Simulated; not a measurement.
# Charge state −1 of Se_N in Si3N4 (P6_3/m)

One charge state (−1) of a substitutional impurity in Si3N4 (P6_3/m), run in a cell of 126 host atoms with 1 N taken out and 1 Se put in.

Calculated with an electronic-structure code; plane-wave PAW DFT, PBEsol; relaxation and single points of a defect supercell at fixed charge in a uniform background.

## Step 1: The structure

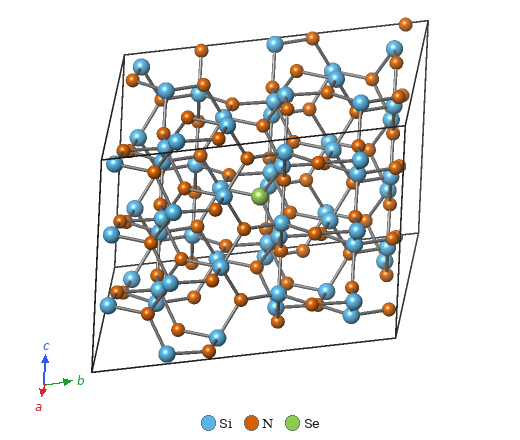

The starting structure, seen slightly off an axis (silicon blue, nitrogen orange, selenium green). Bonds to atoms that aren't drawn are left out. Some periodic images of atoms are drawn too.

The cell holds 126 atoms: 54 Si, 71 N and 1 Se. Cell: a = 13.206 Å, b = 13.206 Å, c = 8.731 Å, α = 90.0°, β = 90.0°, γ = 120.0°. It derives from Si3N4 (space group P6_3/m). Nearest the centre at fractional (0.576, 0.453, 0.583): Se83 at 0.00 Å, Si101 at 1.74 Å, Si59 at 1.74 Å, Si56 at 1.74 Å, N62 at 2.78 Å, N123 at 2.82 Å, N81 at 2.82 Å, N116 at 2.82 Å. The cell carries charge −1.

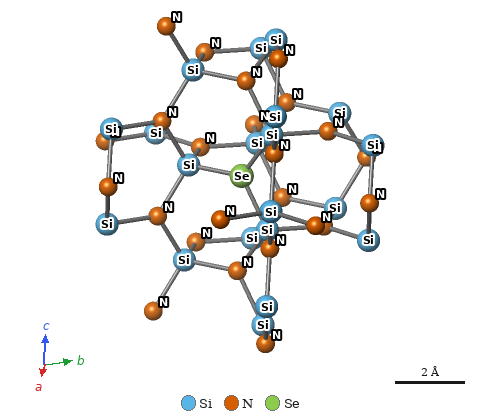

The atoms within 5 Å of the centre.

Known beforehand: the electronic dielectric constant, (4.29, 4.29, 4.37), and the static one, (8.29, 8.29, 8.25), from a response run on this crystal (DFPT, PBEsol) at that run's own cell.

The cell's shortest repeat is 8.7 Å.

## Step 2: Geometry, PBEsol

Each atom starts 0.05 Å or so off its site in a random direction: a symmetric start keeps its symmetry, and would miss off-centre moves and Jahn–Teller distortions. Forces are taken at one point at (¼, ¼, ¼). The cell holds 1 electron more than the neutral one, with a uniform background that keeps it neutral on the whole.

The input, qm1.relax/input.yaml:

```yaml
crystal:
  lattice:
    - [11.43668588, 6.60297367, 0.0]
    - [-11.43668588, 6.60297367, 0.0]
    - [0.0, 0.0, 8.73076733]
  atoms:
    - { symbol: Si, position: [0.01950046, 0.80655545, 0.25] }
    - { symbol: Si, position: [0.3528338, 0.47322211, 0.25] }
    - { symbol: Si, position: [0.68616713, 0.13988878, 0.25] }
    - { symbol: Si, position: [0.21294502, 0.01950046, 0.08333333] }
    - { symbol: Si, position: [0.54627835, 0.68616713, 0.08333333] }
    - { symbol: Si, position: [0.87961168, 0.3528338, 0.08333333] }
    - { symbol: Si, position: [0.13988878, 0.45372165, 0.08333333] }
    - { symbol: Si, position: [0.47322211, 0.12038832, 0.08333333] }
    - { symbol: Si, position: [0.80655545, 0.78705498, 0.08333333] }
    - { symbol: Si, position: [0.19344455, 0.21294502, 0.25] }
    - { symbol: Si, position: [0.52677789, 0.87961168, 0.25] }
    - { symbol: Si, position: [0.86011122, 0.54627835, 0.25] }
    - { symbol: Si, position: [0.12038832, 0.6471662, 0.25] }
    - { symbol: Si, position: [0.45372165, 0.31383287, 0.25] }
    - { symbol: Si, position: [0.78705498, 0.98049954, 0.25] }
    - { symbol: Si, position: [0.31383287, 0.86011122, 0.08333333] }
    - { symbol: Si, position: [0.6471662, 0.52677789, 0.08333333] }
    - { symbol: Si, position: [0.98049954, 0.19344455, 0.08333333] }
    - { symbol: "N", position: [0.0, 0.66666667, 0.25] }
    - { symbol: "N", position: [0.33333333, 0.33333333, 0.25] }
    - { symbol: "N", position: [0.66666667, 0.0, 0.25] }
    - { symbol: "N", position: [0.0, 0.33333333, 0.08333333] }
    - { symbol: "N", position: [0.33333333, 0.0, 0.08333333] }
    - { symbol: "N", position: [0.66666667, 0.66666667, 0.08333333] }
    - { symbol: "N", position: [0.21345843, 0.45653274, 0.25] }
    - { symbol: "N", position: [0.54679176, 0.12319941, 0.25] }
    - { symbol: "N", position: [0.8801251, 0.78986608, 0.25] }
    - { symbol: "N", position: [0.09025902, 0.8801251, 0.08333333] }
    - { symbol: "N", position: [0.42359235, 0.54679176, 0.08333333] }
    - { symbol: "N", position: [0.75692569, 0.21345843, 0.08333333] }
    - { symbol: "N", position: [0.12319941, 0.57640765, 0.08333333] }
    - { symbol: "N", position: [0.45653274, 0.24307431, 0.08333333] }
    - { symbol: "N", position: [0.78986608, 0.90974098, 0.08333333] }
    - { symbol: "N", position: [0.21013392, 0.09025902, 0.25] }
    - { symbol: "N", position: [0.54346726, 0.75692569, 0.25] }
    - { symbol: "N", position: [0.87680059, 0.42359235, 0.25] }
    - { symbol: "N", position: [0.1198749, 0.21013392, 0.08333333] }
    - { symbol: "N", position: [0.45320824, 0.87680059, 0.08333333] }
    - { symbol: "N", position: [0.78654157, 0.54346726, 0.08333333] }
    - { symbol: "N", position: [0.24307431, 0.78654157, 0.25] }
    - { symbol: "N", position: [0.57640765, 0.45320824, 0.25] }
    - { symbol: "N", position: [0.90974098, 0.1198749, 0.25] }
    - { symbol: Si, position: [0.01950046, 0.80655545, 0.58333333] }
    - { symbol: Si, position: [0.3528338, 0.47322211, 0.58333333] }
    - { symbol: Si, position: [0.68616713, 0.13988878, 0.58333333] }
    - { symbol: Si, position: [0.21294502, 0.01950046, 0.41666667] }
    - { symbol: Si, position: [0.54627835, 0.68616713, 0.41666667] }
    - { symbol: Si, position: [0.87961168, 0.3528338, 0.41666667] }
    - { symbol: Si, position: [0.13988878, 0.45372165, 0.41666667] }
    - { symbol: Si, position: [0.47322211, 0.12038832, 0.41666667] }
    - { symbol: Si, position: [0.80655545, 0.78705498, 0.41666667] }
    - { symbol: Si, position: [0.19344455, 0.21294502, 0.58333333] }
    - { symbol: Si, position: [0.52677789, 0.87961168, 0.58333333] }
    - { symbol: Si, position: [0.86011122, 0.54627835, 0.58333333] }
    - { symbol: Si, position: [0.12038832, 0.6471662, 0.58333333] }
    - { symbol: Si, position: [0.45372165, 0.31383287, 0.58333333] }
    - { symbol: Si, position: [0.78705498, 0.98049954, 0.58333333] }
    - { symbol: Si, position: [0.31383287, 0.86011122, 0.41666667] }
    - { symbol: Si, position: [0.6471662, 0.52677789, 0.41666667] }
    - { symbol: Si, position: [0.98049954, 0.19344455, 0.41666667] }
    - { symbol: "N", position: [0.0, 0.66666667, 0.58333333] }
    - { symbol: "N", position: [0.33333333, 0.33333333, 0.58333333] }
    - { symbol: "N", position: [0.66666667, 0.0, 0.58333333] }
    - { symbol: "N", position: [0.0, 0.33333333, 0.41666667] }
    - { symbol: "N", position: [0.33333333, 0.0, 0.41666667] }
    - { symbol: "N", position: [0.66666667, 0.66666667, 0.41666667] }
    - { symbol: "N", position: [0.21345843, 0.45653274, 0.58333333] }
    - { symbol: "N", position: [0.54679176, 0.12319941, 0.58333333] }
    - { symbol: "N", position: [0.8801251, 0.78986608, 0.58333333] }
    - { symbol: "N", position: [0.09025902, 0.8801251, 0.41666667] }
    - { symbol: "N", position: [0.42359235, 0.54679176, 0.41666667] }
    - { symbol: "N", position: [0.75692569, 0.21345843, 0.41666667] }
    - { symbol: "N", position: [0.12319941, 0.57640765, 0.41666667] }
    - { symbol: "N", position: [0.45653274, 0.24307431, 0.41666667] }
    - { symbol: "N", position: [0.78986608, 0.90974098, 0.41666667] }
    - { symbol: "N", position: [0.21013392, 0.09025902, 0.58333333] }
    - { symbol: "N", position: [0.54346726, 0.75692569, 0.58333333] }
    - { symbol: "N", position: [0.87680059, 0.42359235, 0.58333333] }
    - { symbol: "N", position: [0.1198749, 0.21013392, 0.41666667] }
    - { symbol: "N", position: [0.45320824, 0.87680059, 0.41666667] }
    - { symbol: "N", position: [0.78654157, 0.54346726, 0.41666667] }
    - { symbol: "N", position: [0.24307431, 0.78654157, 0.58333333] }
    - { symbol: Se, position: [0.57640765, 0.45320824, 0.58333333] }
    - { symbol: "N", position: [0.90974098, 0.1198749, 0.58333333] }
    - { symbol: Si, position: [0.01950046, 0.80655545, 0.91666667] }
    - { symbol: Si, position: [0.3528338, 0.47322211, 0.91666667] }
    - { symbol: Si, position: [0.68616713, 0.13988878, 0.91666667] }
    - { symbol: Si, position: [0.21294502, 0.01950046, 0.75] }
    - { symbol: Si, position: [0.54627835, 0.68616713, 0.75] }
    - { symbol: Si, position: [0.87961168, 0.3528338, 0.75] }
    - { symbol: Si, position: [0.13988878, 0.45372165, 0.75] }
    - { symbol: Si, position: [0.47322211, 0.12038832, 0.75] }
    - { symbol: Si, position: [0.80655545, 0.78705498, 0.75] }
    - { symbol: Si, position: [0.19344455, 0.21294502, 0.91666667] }
    - { symbol: Si, position: [0.52677789, 0.87961168, 0.91666667] }
    - { symbol: Si, position: [0.86011122, 0.54627835, 0.91666667] }
    - { symbol: Si, position: [0.12038832, 0.6471662, 0.91666667] }
    - { symbol: Si, position: [0.45372165, 0.31383287, 0.91666667] }
    - { symbol: Si, position: [0.78705498, 0.98049954, 0.91666667] }
    - { symbol: Si, position: [0.31383287, 0.86011122, 0.75] }
    - { symbol: Si, position: [0.6471662, 0.52677789, 0.75] }
    - { symbol: Si, position: [0.98049954, 0.19344455, 0.75] }
    - { symbol: "N", position: [0.0, 0.66666667, 0.91666667] }
    - { symbol: "N", position: [0.33333333, 0.33333333, 0.91666667] }
    - { symbol: "N", position: [0.66666667, 0.0, 0.91666667] }
    - { symbol: "N", position: [0.0, 0.33333333, 0.75] }
    - { symbol: "N", position: [0.33333333, 0.0, 0.75] }
    - { symbol: "N", position: [0.66666667, 0.66666667, 0.75] }
    - { symbol: "N", position: [0.21345843, 0.45653274, 0.91666667] }
    - { symbol: "N", position: [0.54679176, 0.12319941, 0.91666667] }
    - { symbol: "N", position: [0.8801251, 0.78986608, 0.91666667] }
    - { symbol: "N", position: [0.09025902, 0.8801251, 0.75] }
    - { symbol: "N", position: [0.42359235, 0.54679176, 0.75] }
    - { symbol: "N", position: [0.75692569, 0.21345843, 0.75] }
    - { symbol: "N", position: [0.12319941, 0.57640765, 0.75] }
    - { symbol: "N", position: [0.45653274, 0.24307431, 0.75] }
    - { symbol: "N", position: [0.78986608, 0.90974098, 0.75] }
    - { symbol: "N", position: [0.21013392, 0.09025902, 0.91666667] }
    - { symbol: "N", position: [0.54346726, 0.75692569, 0.91666667] }
    - { symbol: "N", position: [0.87680059, 0.42359235, 0.91666667] }
    - { symbol: "N", position: [0.1198749, 0.21013392, 0.75] }
    - { symbol: "N", position: [0.45320824, 0.87680059, 0.75] }
    - { symbol: "N", position: [0.78654157, 0.54346726, 0.75] }
    - { symbol: "N", position: [0.24307431, 0.78654157, 0.91666667] }
    - { symbol: "N", position: [0.57640765, 0.45320824, 0.91666667] }
    - { symbol: "N", position: [0.90974098, 0.1198749, 0.91666667] }
  host:
    repeats: [1, 1, 3]
    atoms:
      - { symbol: Si, position: [0.01950046, 0.80655545, 0.75] }
      - { symbol: Si, position: [0.3528338, 0.47322211, 0.75] }
      # ... 40 more atoms of the perfect host
total_charge: -1
basis:
  ecutwfc: 420
  xc_grid: 2
hamiltonian:
  xc: pbesol
  pseudopotentials: { kind: paw, paw: { folder: soft_1 }, xc_functional: pbe }
kpoints:
  mp_grid: { grid: [1, 1, 1], shift: [0.25, 0.25, 0.25] }
scf:
  occupations: { method: fixed }
  max_iter: 80
output:
  forces: true
  charged_corrections:
    epsilon: [4.29, 4.29, 4.37]
    static_epsilon: [8.29, 8.29, 8.25]
    defect_position: [0.576408, 0.453208, 0.583333]
relax:
  f_tol: 0.02
  max_steps: 80
  random_displacement: { amplitude: 0.05, seed: 2008 }
checkpoint:
  write: "../qm1.relax.run"
  compress: false
  write_wavefunctions: true
  write_every: 100000
```

On the command line:

```bash
$ dft run input.yaml --threads 4 --pin off --max-ram 15073MiB --backend cpu --events-out ev --progress --plain --runs-dir out
```

Numbers of over 12 decimals in the logs are rounded to 6 here.

The log of the run:

```text
[... repeated set-up lines and file paths are left out, and long positions are rounded to six places ...]
Engine: dft, aarch64-unknown-linux-gnu
Pseudopotentials: kind: paw
Pseudopotential: Si, paw, valence charge 4, recommended cutoff 420 eV (normal), soft_1/Si.paw
Pseudopotential: N, paw, valence charge 5, recommended cutoff 420 eV (normal), soft_1/N.paw
Pseudopotential: Se, paw, valence charge 16, recommended cutoff 420 eV (normal), soft_1/Se.paw
Functional definition: PBEsol
  exchange = pbesol_x
  correlation = pbesol_c
Crystal: 126 atoms, lattice volume = 1318.628 Å³
Basis set: ecut = 420 eV, 25805 PW (Γ), exchange–correlation on 180×180×120 points (8 copies of the dense FFT grid, shifted against one another)
Bands: 420, of which v1, the nominal top of the filled ones, is band 294 counted from 1 (293 counted from 0)
Symmetry: 1 space group operations
k-points: 1
Non-local potential: Si, projectors of the file, l = 0: 2, l = 1: 2, l = 2: 1
Non-local potential: N, projectors of the file, l = 0: 2, l = 1: 2, l = 2: 1
Non-local potential: Se, projectors of the file, l = 0: 2, l = 1: 2, l = 2: 3, l = 3: 1
PAW form: soft (Blöchl's): semilocal exchange-correlation on the pseudo side does not see the compensation charge
PAW frozen core: Si, regenerated for the run's functional, and the local potential with it (the file was generated under x = pbe(κ = 0.804, μ = 0.219515), c = pbe(β = 0.066725))
PAW frozen core: N, regenerated for the run's functional, and the local potential with it (the file was generated under x = pbe(κ = 0.804, μ = 0.219515), c = pbe(β = 0.066725))
PAW frozen core: Se, regenerated for the run's functional, and the local potential with it (the file was generated under x = pbe(κ = 0.804, μ = 0.219515), c = pbe(β = 0.066725))
PAW one-centre angular grid: Si, 110 points (default); XC on 64 Gauss nodes
PAW one-centre angular grid: N, 110 points (default); XC on 64 Gauss nodes
PAW one-centre angular grid: Se, 590 points (default); XC on 64 Gauss nodes
Initial density: superposition of atomic densities (chi_scale 0.1, normalization cell, long waves kept (reshape's long-wave potential 0.21 eV rms))
Initial wavefunctions: pseudopotential atomic-orbital guess
Functional: x = pbesol(κ = 0.804, μ = 0.123457), c = pbesol(β = 0.046)
SCF iter   1: F=—  HF=-66066.421278 eV  |F-HF|=—  |Δ(HF+E_count)|=         —  Δρ=1.45e-1  dr2=2.93e2  ethr=3.10e-3  ⟨swp⟩=7.0  Hψ=1658  notcnv=0  defer=123
preconditioner: auto → Resta (q_TF=auto, 2.385 Å⁻¹)  ε∞=3.6  [insulator: Δε(μ)=0.702 eV  Ē_g=15.325 eV  n_scr=282 (ndim 8)  ℏωp=24.6 eV  f_vac=0.010  ε∞_Penn≈3.6]
SCF iter   2: F=—  HF=-65977.365178 eV  |F-HF|=—  |Δ(HF+E_count)|=    8.91e1  Δρ=4.84e-2  dr2=1.90e1  ethr=3.10e-3  ⟨swp⟩=4.0  Hψ=957  notcnv=0  defer=122
SCF iter   3: F=—  HF=-65973.594419 eV  |F-HF|=—  |Δ(HF+E_count)|=    3.77e0  Δρ=2.30e-2  dr2=3.97e0  ethr=3.10e-3  ⟨swp⟩=3.0  Hψ=743  notcnv=0  defer=122
SCF iter   4: F=—  HF=-65972.996036 eV  |F-HF|=—  |Δ(HF+E_count)|=   5.98e-1  Δρ=4.00e-3  dr2=2.24e-1  ethr=6.75e-4  ⟨swp⟩=4.0  Hψ=725  notcnv=0  defer=124
SCF iter   5: F=—  HF=-65973.019565 eV  |F-HF|=—  |Δ(HF+E_count)|=   2.35e-2  Δρ=4.49e-3  dr2=3.13e-1  ethr=3.80e-5  ⟨swp⟩=4.0  Hψ=597  notcnv=0  defer=124
SCF iter   6: F=—  HF=-65973.021261 eV  |F-HF|=—  |Δ(HF+E_count)|=   1.70e-3  Δρ=1.58e-3  dr2=6.88e-2  ethr=3.80e-5  ⟨swp⟩=4.0  Hψ=593  notcnv=0  defer=124
SCF iter   7: F=—  HF=-65973.015286 eV  |F-HF|=—  |Δ(HF+E_count)|=   5.97e-3  Δρ=1.05e-3  dr2=2.27e-2  ethr=1.17e-5  ⟨swp⟩=4.0  Hψ=366  notcnv=0  defer=124
SCF iter   8: F=—  HF=-65973.017121 eV  |F-HF|=—  |Δ(HF+E_count)|=   1.84e-3  Δρ=3.48e-4  dr2=1.86e-3  ethr=3.87e-6  ⟨swp⟩=4.0  Hψ=521  notcnv=0  defer=124
SCF iter   9: F=—  HF=-65973.016884 eV  |F-HF|=—  |Δ(HF+E_count)|=   2.38e-4  Δρ=2.83e-4  dr2=1.40e-3  ethr=3.17e-7  ⟨swp⟩=2.0  Hψ=709  notcnv=0  defer=124
[...]
relax step  18: F+E_penalty+E_count = -65991.82559365 eV  Δ(F+E_penalty+E_count) = -1.358e-4 eV  max|allowed force component| = 1.184e-2 eV/Å  Δτ_max = 0.0030 Å  (4 SCF iters, dr2 threshold 4.04e-7 eV, accepted)
relax step  19: F+E_penalty+E_count = -65991.82559370 eV  Δ(F+E_penalty+E_count) = -5.180e-8 eV  max|allowed force component| = 1.180e-2 eV/Å  Δτ_max = 0.0000 Å  (3 SCF iters, accepted)
NSCF: frozen V_eff on 1 k-points
[...]
SCF converged after 3 iterations
Free energy (F): -65991.825594 eV
Harris-Foulkes:  -65991.825594 eV  (|F-HF|=3.93e-9)
Internal energy: -65991.825594 eV  (E = F + TS)
E sigma→0 (E₀):  -65991.825594 eV
Fermi energy:    10.835936 eV
--- Per-component energies (eV) ---
  E_band       = 203.792106
  E_kinetic    = 11981.574500
  E_local      = -20847.833506  (includes V_loc(G=0)·N_el)
  E_nonlocal   = 3294.443652
  E_hartree    = 7859.956279
  E_xc         = -7422.030983
  E_vxc        = -8175.859261  (∫ρ·V_xc dr)
  E_paw        = -37760.394084  (= ΣΔE_a)
  E_vpaw       = -1768.500945  (= ΣTr[D̂ρ^β])
  E_aug_tail   = 0.063550  (compensation charges beyond the density's cutoff)
  E_ewald      = -23102.312746
  E_core_change = 4.707745  (= ΣΔE_core)
  E_smearing   = -0.000000  (= −TS)
  E_closure    = 0.000000  (closes the sum)
  E_deformation_potential = -16.439081  (in the stress; not in F)
  Σ components = -65991.825594   (vs F -65991.825594, Δ=0.00e0)
--- Forces (eV/Å), atoms counted from 1 ---
  atom   1  Si     0.00012136     0.00092689     0.00146829
  atom   2  Si    -0.00020573    -0.00407200    -0.00133224
  [... 53 atoms left out ...]
  atom  56  Si    -0.00408070    -0.00739601    -0.00027006
  [... 2 atoms left out ...]
  atom  59  Si     0.00159588     0.00670918    -0.01180023
  [... 2 atoms left out ...]
  atom  62  N      0.00649076    -0.00410357    -0.00050214
  [... 11 atoms left out ...]
  atom  74  N     -0.00485382     0.00485495     0.00693716
  [... 6 atoms left out ...]
  atom  81  N      0.00402922    -0.00043290     0.00105310
  [... 1 atom left out ...]
  atom  83  Se     0.00101165    -0.00474292    -0.00378832
  [... 17 atoms left out ...]
  atom 101  Si     0.00068832    -0.00641708     0.00319573
  [... 6 atoms left out ...]
  atom 108  N     -0.00062275     0.00225057     0.00056807
  [... 7 atoms left out ...]
  atom 116  N     -0.00190196     0.00243431    -0.00519096
  [... 6 atoms left out ...]
  atom 123  N     -0.00142481    -0.00209418     0.00201203
  [... 3 atoms left out ...]
  max |Σ_I F_I| component: 3.18e-5 eV/Å
--- Charged-cell corrections in eV (Makov–Payne, q = -1.000 e, ε = [8.290, 8.290, 8.250]) ---
  F (periodic)     = -65991.825594  (uncorrected; the corrections below are reported, never added to it)
  E_corr1          = +0.218289  (monopole, q²α_M/2ε̄L, of the cell on which ε is isotropic)
  F Makov-Payne    = -65991.607304  (F + E_corr1; no measured alignment; for a localised charge, not one spread in a band: unchecked)
  no potential alignment in this run, which stands beside a crystal: run the host's input off dft write-host-input, and read the two finished runs by dft place-levels (neither reads a slab, a wire or a sheet, whose cell leaves a vacuum)
--- Band table (eV) ---
  k-point 0: bands = ["-38.0682", "-38.0660", "-37.9813", "-37.9485", [... 412 left out ...] "17.2493", "17.2722", "17.2918", "17.3214"]
--- Relaxed structure (19 steps of the walk, 18 accepted, 0 SCFs on fresh bases) ---
  F+E_penalty+E_count = -65991.82559370 eV   max|allowed force component| = 1.180e-2 eV/Å
  atoms:
    - { symbol: Si, position: [0.020397, 0.808745, 0.250029] }
    - { symbol: Si, position: [0.352722, 0.471462, 0.250469] }
    [... 53 atoms left out ...]
    - { symbol: Si, position: [0.418181, 0.280568, 0.586579] }
    [... 2 atoms left out ...]
    - { symbol: Si, position: [0.675924, 0.551856, 0.355197] }
    [... 2 atoms left out ...]
    - { symbol: N, position: [0.320872, 0.328782, 0.584617] }
    [... 11 atoms left out ...]
    - { symbol: N, position: [0.432042, 0.223235, 0.413866] }
    [... 6 atoms left out ...]
    - { symbol: N, position: [0.803045, 0.555174, 0.420981] }
    [... 1 atom left out ...]
    - { symbol: Se, position: [0.597826, 0.426156, 0.571118] }
    [... 17 atoms left out ...]
    - { symbol: Si, position: [0.659685, 0.535898, 0.776723] }
    [... 6 atoms left out ...]
    - { symbol: N, position: [0.669289, 0.670024, 0.752607] }
    [... 7 atoms left out ...]
    - { symbol: N, position: [0.439918, 0.230435, 0.760264] }
    [... 6 atoms left out ...]
    - { symbol: N, position: [0.800274, 0.557957, 0.754857] }
    [... 3 atoms left out ...]
```

Elapsed: 10 min, on 4 threads of Arm Neoverse V1, shared host; peak memory 3.1 GiB; 40 min of CPU time.

[end of part 1 of 2]

[Logs are printed without paths, hosts, clocks, repeated set-up lines and the standing remarks that a program may print on its own settings, such as how far it seeks lower states.]

[Hosts, paths, dates, database ids (printed as entryN), source tags and the programs' standing remarks are cut or masked in the printed files.]

[A defect's name tells the site on which it was built; relaxed atoms can leave that site.]

[For some hosts the program warned that the k-mesh of the response run may be too coarse for force constants and the static dielectric constant; such warnings are not shown here.]
